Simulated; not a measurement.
# The band structure of CsPbBr₃

CsPbBr₃ (space group Pm3̄m, No. 221), with a = 5.949 Å. The bands below were taken from a PBE calculation with spin–orbit coupling by the program (a plane-wave cutoff of 420 eV and 4 × 4 × 4 k-points). Dots are the computed points. Zero is the top of the valence band.

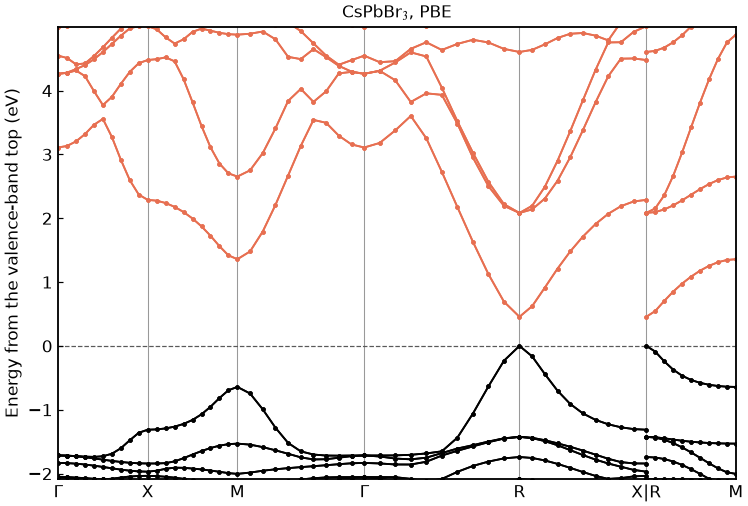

Both band edges lie at R on this path. The gap is 0.46 eV and direct on this path, to within 0.01 eV. PBE as a rule gives too small a gap, so the measured one is probably larger.

Run time: 1.5 s on 1 × NVIDIA GB200 (shared by up to 2 runs) with 16 threads of Arm Neoverse V2, shared host (SCF and bands, PBE, spin-orbit, CsPbBr3, 5 atoms, k-mesh 4×4×4, cutoff 420 eV).
